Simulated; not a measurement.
# Li₃BrO: crystal structure

Li₃BrO in the cubic space group Pm3̄m, a = 3.936 Å. The picture shows the structure after relaxing cell and atoms with PBEsol.

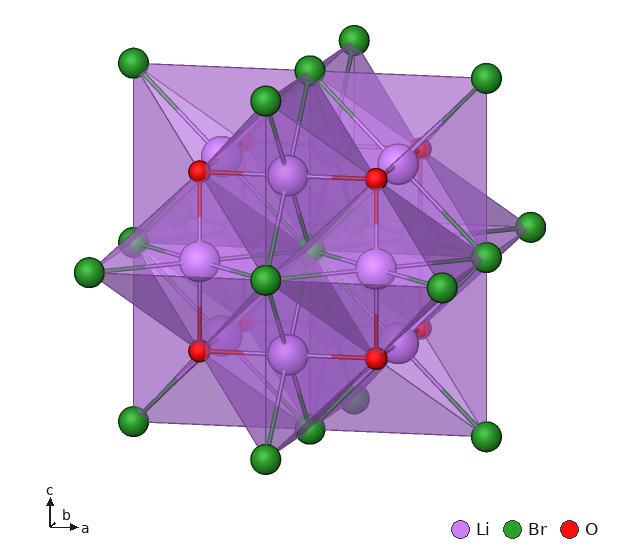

The Li atoms sit inside the shaded polyhedra. The frame is the conventional cell. Atoms beyond the cell are drawn where they complete the neighbours of those inside.

Each Li has four Br and two O neighbours, two at 1.97 Å and four at 2.78 Å, at the corners of a distorted octahedron. Each Br is bound to twelve Li. Each O is bound to six Li. Taken together, the bonds run through the whole crystal in three dimensions.

With 1 formula unit in a cell of 61.0 Å³ the density is 3.18 g/cm³.

Run time: 1.3 s on 4 threads of Arm Neoverse V1, shared host (cell relaxation, PBEsol, Li3BrO, 5 atoms, k-mesh 6×6×6, cutoff 420 eV).
